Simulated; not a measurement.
# One crystal, many levels of theory: SiS2 (layers cut from the bulk crystal)

What gap does each level of theory give for SiS2 (layers cut from the bulk crystal), and in what time?

Calculated with an electronic-structure code; density functionals, hybrids and G0W0, plane waves, PAW.

### 1. Set-up

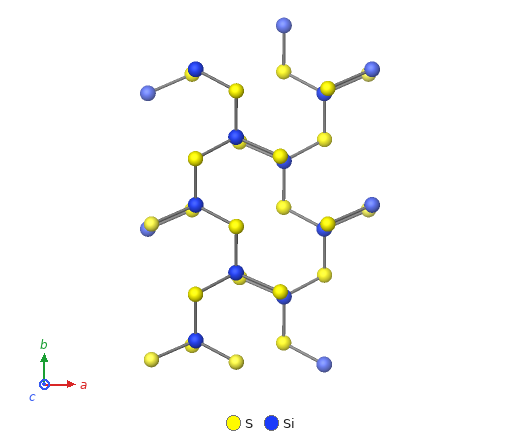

The starting structure, seen from above (sulfur yellow, silicon blue). 1×2×1 cells are drawn. Some periodic images of atoms are drawn too.

The cell holds 12 atoms: 8 S and 4 Si. Its edges and angles: a = 7.535 Å, b = 5.792 Å, c = 29.600 Å, α = 90.0°, β = 90.0°, γ = 90.0°. It derives from SiS2. Vacuum lies along c.

The structure was relaxed with PBEsol-D3(BJ). The runs that relaxed it are not among those shown. The Coulomb interaction is cut off across the vacuum.

The logs state that the PAW files were generated under PBE.

### 2. PBEsol on the 2×4×1 mesh

Levels along a band path and on the mesh show where this functional puts the band edges.

This step: DFT, PBEsol, plane waves, PAW; PAW set soft_1.

The input, input.yaml:

```yaml
crystal:
  lattice:
    - [7.535105924, 0.0, 0.0]
    - [0.0, 5.7924279103, 0.0]
    - [0.0, 0.0, 29.6]
  atoms:
    - { symbol: S, position: [0.6343013665, 0.0065079248, 0.4462796745] }
    - { symbol: S, position: [0.8656986335, 0.5065079248, 0.4462796745] }
    - { symbol: S, position: [0.1152475118, 0.9884982875, 0.4544088449] }
    - { symbol: S, position: [0.3847524882, 0.4884982875, 0.4544088449] }
    - { symbol: Si, position: [0.864458159, 0.8471403205, 0.4739566367] }
    - { symbol: Si, position: [0.635541841, 0.3471403205, 0.4739566367] }
    - { symbol: Si, position: [0.364458159, 0.5241198995, 0.5260433633] }
    - { symbol: Si, position: [0.135541841, 0.0241198995, 0.5260433633] }
    - { symbol: S, position: [0.8847524882, 0.8827619325, 0.5455911551] }
    - { symbol: S, position: [0.6152475118, 0.3827619325, 0.5455911551] }
    - { symbol: S, position: [0.1343013665, 0.3647522952, 0.5537203255] }
    - { symbol: S, position: [0.3656986335, 0.8647522952, 0.5537203255] }
  periodic: [true, true, false]
kpoints:
  mp_grid: { grid: [2, 4, 1] }
  band_path:
    path: [[0, 0, 0], [0.5, 0, 0], [0.5, 0.5, 0], [0, 0.5, 0], [0, 0, 0]]
    npoints: 10
hamiltonian:
  xc: pbesol
  pseudopotentials: { kind: paw, paw: { folder: soft_1 }, xc_functional: pbe }
scf:
  occupations: { method: fermi_dirac, width: 0.02 }
  n_extra_bands: 8
output:
  eigenvalues: true
  forces: true
  stress: true
  write_density: true
  write_potential: true
  elf: true
  volumetric_format: npy
```

Launch:

```bash
$ dft run input.yaml --threads 4 --pin off --max-ram 17510MiB --backend cpu --events-out ev --progress --plain --runs-dir out
```

Numbers of over 12 decimals in the logs are rounded to 6 here.

Log:

```text
scf.n_extra_bands = 8 over 32 filled bands (N_el = 64.0): the run solves 40 bands
Engine: dft, x86_64-unknown-linux-gnu
Pseudopotentials: kind: paw
Pseudopotential: S, paw, valence charge 6, recommended cutoff 420 eV (normal), soft_1/S.paw
Pseudopotential: Si, paw, valence charge 4, recommended cutoff 420 eV (normal), soft_1/Si.paw
Functional definition: PBEsol
  exchange = pbesol_x
  correlation = pbesol_c
Crystal: 12 atoms, lattice volume = 1291.938 Å³
Basis set: ecut = 420 eV, 25253 PW (Γ), exchange–correlation on 108×80×400 points (8 copies of the dense FFT grid, shifted against one another)
Bands: 40, of which v1, the nominal top of the filled ones, is band 32 counted from 1 (31 counted from 0)
Symmetry: 4 space group operations
Space group: P21/c (ITA 14), of the structure as read, at distance tolerance 1.1e-4 Å
k-points: 6 of 8
Non-local potential: S, projectors of the file, l = 0: 2, l = 1: 2, l = 2: 1
Non-local potential: Si, projectors of the file, l = 0: 2, l = 1: 2, l = 2: 1
PAW form: soft (Blöchl's): semilocal exchange-correlation on the pseudo side does not see the compensation charge
PAW frozen core: S, regenerated for the run's functional, and the local potential with it (the file was generated under x = pbe(κ = 0.804, μ = 0.219515), c = pbe(β = 0.066725))
PAW frozen core: Si, regenerated for the run's functional, and the local potential with it (the file was generated under x = pbe(κ = 0.804, μ = 0.219515), c = pbe(β = 0.066725))
PAW one-centre angular grid: S, 110 points (default); XC on 64 Gauss nodes
PAW one-centre angular grid: Si, 110 points (default); XC on 64 Gauss nodes
Initial density: superposition of atomic densities (neutral atoms: chi_scale 0, normalization atom)
Initial wavefunctions: pseudopotential atomic-orbital guess
Functional: x = pbesol(κ = 0.804, μ = 0.123457), c = pbesol(β = 0.046)
SCF iter   1: F=—  HF=-9574.836561 eV  |F-HF|=—  |Δ(HF+E_count)|=         —  Δρ=2.01e-2  dr2=5.61e0  ethr=3.10e-3  ⟨swp⟩=17.8  Hψ=2213  notcnv=0
preconditioner: auto → Resta (q_TF=auto, 1.653 Å⁻¹)  ε∞=1.7  [insulator: Δε(μ)=3.649 eV  Ē_g=9.935 eV  σ=0.020 eV  W_gap=1.00  n_scr=98 (ndim 8)  ℏωp=8.3 eV  f_vac=0.750  D(μ)=0.00/eV (n_scr^D=0)  ε∞_Penn≈1.7  vacuum switching on, ρ_ref=7.2e-3 e/Å³]
SCF iter   2: F=—  HF=-9573.113428 eV  |F-HF|=—  |Δ(HF+E_count)|=    1.72e0  Δρ=8.47e-3  dr2=6.10e-1  ethr=3.10e-3  ⟨swp⟩=3.5  Hψ=532  notcnv=0  defer=18
SCF iter   3: F=—  HF=-9572.985998 eV  |F-HF|=—  |Δ(HF+E_count)|=   1.27e-1  Δρ=2.27e-3  dr2=5.54e-2  ethr=9.53e-4  ⟨swp⟩=3.3  Hψ=503  notcnv=0  defer=18
SCF iter   4: F=—  HF=-9572.982621 eV  |F-HF|=—  |Δ(HF+E_count)|=   3.38e-3  Δρ=5.63e-4  dr2=1.11e-2  ethr=8.65e-5  ⟨swp⟩=5.0  Hψ=644  notcnv=0  defer=18
SCF iter   5: F=—  HF=-9572.980282 eV  |F-HF|=—  |Δ(HF+E_count)|=   2.34e-3  Δρ=1.32e-4  dr2=2.02e-4  ethr=1.73e-5  ⟨swp⟩=3.0  Hψ=414  notcnv=0  defer=18
SCF iter   6: F=—  HF=-9572.980393 eV  |F-HF|=—  |Δ(HF+E_count)|=   1.11e-4  Δρ=4.53e-5  dr2=2.36e-5  ethr=3.15e-7  ⟨swp⟩=3.5  Hψ=613  notcnv=0  defer=18
SCF iter   7: F=—  HF=-9572.980409 eV  |F-HF|=—  |Δ(HF+E_count)|=   1.55e-5  Δρ=8.78e-6  dr2=1.27e-6  ethr=3.69e-8  ⟨swp⟩=2.5  Hψ=511  notcnv=0  defer=18
SCF iter   8: F=—  HF=-9572.980409 eV  |F-HF|=—  |Δ(HF+E_count)|=   5.02e-7  Δρ=3.51e-6  dr2=3.17e-7  ethr=1.56e-10  ⟨swp⟩=35.2  Hψ=3512  notcnv=0
SCF iter   9: F=-9572.980409 eV  HF=-9572.980409 eV  |F-HF|=4.64e-9  |Δ(HF+E_count)|=   4.30e-8  Δρ=8.82e-7  dr2=9.25e-9  ethr=1.56e-10  ⟨swp⟩=14.0  Hψ=2372  notcnv=0
SCF 1 converged in 9 iterations: F = -9572.980409 eV  dr2 = 9.25e-9
[...]
NSCF: frozen V_eff on 41 k-points
SCF converged after 9 iterations
Free energy (F): -9572.980409 eV
Harris-Foulkes:  -9572.980409 eV  (|F-HF|=4.64e-9)
Internal energy: -9572.980409 eV  (E = F + TS)
E sigma→0 (E₀):  -9572.980409 eV
Fermi energy:    -4.858215 eV
--- Per-component energies (eV) ---
  E_band       = -747.751955
  E_kinetic    = 1017.209053
  E_local      = -50108.953106  (includes V_loc(G=0)·N_el)
  E_nonlocal   = 366.054645
  E_hartree    = 24457.701939
  E_xc         = -928.818258
  E_vxc        = -852.942007  (∫ρ·V_xc dr)
  E_paw        = -6729.410259  (= ΣΔE_a)
  E_vpaw       = -84.522180  (= ΣTr[D̂ρ^β])
  E_aug_tail   = 0.000135  (compensation charges beyond the density's cutoff)
  E_ewald      = 22352.613604
  E_core_change = 0.621838  (= ΣΔE_core)
  E_smearing   = -0.000000  (= −TS)
  E_closure    = 0.000000  (closes the sum)
  Σ components = -9572.980409   (vs F -9572.980409, Δ=0.00e0)
--- Forces (eV/Å), atoms counted from 1 ---
  atom   1  S      0.00238386    -0.00036070    -0.03572752
  atom   2  S     -0.00238386    -0.00036070    -0.03572752
  atom   3  S     -0.00037987     0.00111990    -0.03126713
  atom   4  S      0.00037987     0.00111990    -0.03126713
  atom   5  Si    -0.00092063     0.00229083    -0.01991251
  atom   6  Si     0.00092063     0.00229083    -0.01991251
  atom   7  Si    -0.00092063    -0.00229083     0.01991251
  atom   8  Si     0.00092063    -0.00229083     0.01991251
  atom   9  S      0.00037987    -0.00111990     0.03126713
  atom  10  S     -0.00037987    -0.00111990     0.03126713
  atom  11  S      0.00238386     0.00036070     0.03572752
  atom  12  S     -0.00238386     0.00036070     0.03572752
  max |Σ_I F_I| component: 2.78e-17 eV/Å
--- 2D stress c σ (N/m, compression-positive) ---
        0.655723       0.000000       0.000000
        0.000000       0.666261       0.000000
        0.000000       0.000000       0.000000
  P = ½ c Tr σ = 0.6610 N/m
--- Band table (eV; the first three rows and the last of 6) ---
  k-point 0: bands = [... 28 lower, -6.7693, -6.7620, -6.6489, -6.4984, -3.1043, -2.8666, -2.3687, -2.1754, ... 4 higher]
  k-point 1: bands = [... 28 lower, -7.0422, -6.8686, -6.7642, -6.7378, -3.0131, -2.8023, -2.7350, -2.1305, ... 4 higher]
  k-point 2: bands = [... 28 lower, -6.7275, -6.7275, -6.6327, -6.6327, -3.2583, -3.2583, -2.6257, -2.6257, ... 4 higher]
  k-point 5: bands = [... 28 lower, -6.8503, -6.8503, -6.4904, -6.4904, -2.4493, -2.4493, -2.3256, -2.3256, ... 4 higher]
  ° read free of the cell's end (the report's vacuum.weakly_bound_levels)
```

Wall time 22 s (4 threads of Intel Xeon 6975P-C (Granite Rapids), shared host); peak memory 2.1 GiB; 87 s of CPU time.

Numbers from this step:

```yaml
filled_bands: 32
gap: 3.161 eV
valence_top_at: k = (0.500, 0.350, 0.000)
conduction_bottom_at: k = (0.000, 0.450, 0.000)
least_direct_gap: 3.363 eV
cell_height: 29.60 Å
thickness_between_outer_atoms: 3.180 Å
ionisation_potential_top_face: 6.429 eV
electron_affinity_top_face: 3.268 eV
```

Over mesh and path the gap is 3.161 eV, from k = (0.500, 0.350, 0.000) to k = (0.000, 0.450, 0.000). The least direct gap found is 3.363 eV, at k = (0.000, 0.450, 0.000). On the 2×4×1 mesh alone the same run gives 3.220 eV, so that mesh misses an edge of PBEsol: 3.220 − 3.161 = +0.059 eV.

### 3. PBEsol+SOC on the 2×4×1 mesh

This run has two-component orbitals with spin-orbit coupling.

This step: DFT, PBEsol with spin-orbit coupling, plane waves, PAW; PAW set soft_1.

input.yaml: that of step 2 with these lines changed.

```diff
@@ -22,10 +22,19 @@
   band_path:
-    path: [[0, 0, 0], [0.5, 0, 0], [0.5, 0.5, 0], [0, 0.5, 0], [0, 0, 0]]
-    npoints: 10
+    path:
+      - [0.0, 0.0, 0.0]
+      - [0.5, 0.0, 0.0]
+      - [0.5, 0.5, 0.0]
+      - [0.0, 0.5, 0.0]
+      - [0.5, 0.35, 0.0]
+      - [0.0, 0.45, 0.0]
+    npoints: 1
 hamiltonian:
   xc: pbesol
-  pseudopotentials: { kind: paw, paw: { folder: soft_1 }, xc_functional: pbe }
+  pseudopotentials: { kind: paw_fr, paw: { folder: soft_1 }, xc_functional: pbe }
 scf:
-  occupations: { method: fermi_dirac, width: 0.02 }
-  n_extra_bands: 8
+  occupations: { method: fixed }
+  n_extra_bands: 16
+magnetization:
+  noncollinear: true
+  spin_orbit: true
 output:
@@ -34,5 +43 @@
   stress: true
-  write_density: true
-  write_potential: true
-  elf: true
-  volumetric_format: npy
```

Log:

```text
[...]
non-collinear run that drives no moment, with spin-orbit: no starting moment large enough to seed its density (crystal.atoms[].spin), no starting occupations that ask for one, no magnetisation constraint and no magnetic field, so the semilocal B_xc is pinned to zero
Crystal: 12 atoms, lattice volume = 1291.938 Å³
Basis set: ecut = 420 eV, 25253 PW (Γ), exchange–correlation on 108×80×400 points (8 copies of the dense FFT grid, shifted against one another)
Bands: 80, of which v1, the nominal top of the filled ones, is band 64 counted from 1 (63 counted from 0)
Symmetry: 4 space group operations + 4 with time reversal
[...]
k-points: 6 of 8
Projection manifold: j_resolved (fully-relativistic pseudo-atomic orbitals)
[...]
atom  10  S     -0.00030474    -0.00114888     0.03141719
  atom  11  S      0.00224919     0.00041988     0.03584910
  atom  12  S     -0.00224919     0.00041988     0.03584910
  max |Σ_I F_I| component: 2.78e-17 eV/Å
--- 2D stress c σ (N/m, compression-positive) ---
        0.656280       0.000000       0.000000
        0.000000       0.666793       0.000000
        0.000000       0.000000       0.000000
  P = ½ c Tr σ = 0.6615 N/m
--- Band table (eV; the first three rows and the last of 6) ---
  k-point 0: bands = [... 60 lower, -6.6434, -6.6434, -6.4975, -6.4975, -3.1043, -3.1043, -2.8668, -2.8668, ... 12 higher]
  k-point 1: bands = [... 60 lower, -6.7653, -6.7653, -6.7359, -6.7359, -3.0132, -3.0132, -2.8026, -2.8026, ... 12 higher]
  k-point 2: bands = [... 60 lower, -6.6319, -6.6319, -6.6319, -6.6319, -3.2583, -3.2583, -3.2583, -3.2583, ... 12 higher]
  k-point 5: bands = [... 60 lower, -6.4925, -6.4925, -6.4879, -6.4879, -2.4532, -2.4532, -2.4459, -2.4459, ... 12 higher]
  ° read free of the cell's end (the report's vacuum.weakly_bound_levels)
[key lines of the parts left out:]
SCF converged after 9 iterations
Magnetization: |M| = 0.0000 μB,  M = (+0.0000, +0.0000, +0.0000) μB
Free energy (F): -9573.033447 eV
Fermi energy:    -6.474711 eV
```

Elapsed: 65 s, on 4 threads; peak memory 5.5 GiB; 4.3 min of CPU time.

Numbers from this step:

* gap: 3.160 eV
* valence top at: k = (0.500, 0.350, 0.000)
* conduction bottom at: k = (0.000, 0.450, 0.000)
* least direct gap: 3.362 eV
* cell height: 29.60 Å
* thickness between outer atoms: 3.180 Å
* ionisation potential (top face): 6.427 eV
* electron affinity (top face): 3.268 eV

Over mesh and listed points the gap is 3.160 eV, from k = (0.500, 0.350, 0.000) to k = (0.000, 0.450, 0.000). The least direct gap found is 3.362 eV, at k = (0.000, 0.450, 0.000). On the 2×4×1 mesh alone the same run gives 3.216 eV, so that mesh misses an edge of PBEsol+SOC: 3.216 − 3.160 = +0.056 eV. PBEsol+SOC against PBEsol: 3.160 − 3.161 = −0.001 eV, with the same mesh, set of files (read in its fully relativistic form for the spin-orbit run) and cutoff, and both edges at the same k points. The spin-orbit run sees mesh and listed points alone, so its gap is an upper bound: the coupling can move an edge off these points, and the change over the zone, its sign included where it is small, is not known.

### 4. HSE06 on the 2×2×1 mesh

HSE06 mixes in a quarter of exact exchange at short range.

This step: DFT, HSE06, plane waves, PAW; PAW set soft_1.

input.yaml: that of step 3 with these lines changed.

```diff
@@ -20,3 +20,3 @@
 kpoints:
-  mp_grid: { grid: [2, 4, 1] }
+  mp_grid: { grid: [2, 2, 1] }
   band_path:
@@ -31,13 +31,12 @@
 hamiltonian:
-  xc: pbesol
-  pseudopotentials: { kind: paw_fr, paw: { folder: soft_1 }, xc_functional: pbe }
+  xc: hse06
+  pseudopotentials: { kind: paw, paw: { folder: soft_1 } }
 scf:
   occupations: { method: fixed }
-  n_extra_bands: 16
-magnetization:
-  noncollinear: true
-  spin_orbit: true
+  n_extra_bands: 8
 output:
   eigenvalues: true
-  forces: true
-  stress: true
+  write_density: true
+  write_potential: true
+  elf: true
+  volumetric_format: npy
```

Log:

```text
[...]
davidson cushion auto → on  (no smearing: the cushion is to keep the highest requested band from converging to the state above it; pin scf.eigensolver.cushion to override)
Crystal: 12 atoms, lattice volume = 1291.938 Å³
Basis set: ecut = 420 eV, 25253 PW (Γ)
Bands: 40, of which v1, the nominal top of the filled ones, is band 32 counted from 1 (31 counted from 0)
Symmetry: 4 space group operations
[...]
k-points: 4
[...]
--- Band table (eV) ---
  k-point 0: bands = [... 28 lower, -7.5079, -7.4895, -7.3375, -7.2277, -2.6622, -2.3858, -1.8068, -1.6424, ... 4 higher]
  k-point 1: bands = [... 28 lower, -7.4720, -7.4720, -7.3621, -7.3621, -2.7959, -2.7959, -2.1248, -2.1248, ... 4 higher]
  k-point 2: bands = [... 28 lower, -7.7998, -7.7998, -7.5286, -7.5286, -2.0858, -2.0858, -1.5004, -1.5004, ... 4 higher]
  k-point 3: bands = [... 28 lower, -7.5829, -7.5829, -7.2197, -7.2197, -1.9537, -1.9537, -1.8023, -1.8023, ... 4 higher]
  the weakly bound empty levels are not read free of the cell's end (exact_exchange)
[key lines of the parts left out:]
Free energy (F): -9774.009245 eV
Fermi energy:    -7.219695 eV
```

Wall time 6.4 min (4 threads); peak memory 2.9 GiB; 24 min of CPU time.

Numbers from this step:

```yaml
gap: 4.350 eV
valence_top_at: k = (0.500, 0.350, 0.000)
conduction_bottom_at: k = (0.000, 0.450, 0.000)
least_direct_gap: 4.560 eV
ionisation_potential_top_face: 7.152 eV
electron_affinity_top_face: 2.802 eV
exact_exchange_fraction: 0.25
```

Over mesh and listed points the gap is 4.350 eV, from k = (0.500, 0.350, 0.000) to k = (0.000, 0.450, 0.000). The least direct gap found is 4.560 eV, at k = (0.000, 0.450, 0.000). On the 2×2×1 mesh alone the same run gives 4.424 eV, so that mesh misses an edge of HSE06: 4.424 − 4.350 = +0.074 eV. HSE06 against PBEsol: 4.350 − 3.161 = +1.189 eV. The runs also differ in mesh (2×4×1 and 2×2×1), so how much of this comes from the functional alone is not known. The program's warnings for this run: xc potential rough in thin density.

(Continued in part 2 of 2.)

[Paths, hosts, dates, memory and timing lines, banners, echoed tables and standing remarks are left out of the program output.]

[Logs are printed without paths, hosts, clocks, repeated set-up lines and the standing remarks that a program may print on its own settings, such as how far it seeks lower states.]

[Runs of the session that timed out or met a known fault of the program may be left out.]

[Cells called generated may have been cut or substituted from an entry of the Crystallography Open Database or the Materials Project.]

[Hosts, paths, dates, database ids (printed as entryN), source tags and the programs' standing remarks are cut or masked in the printed files.]
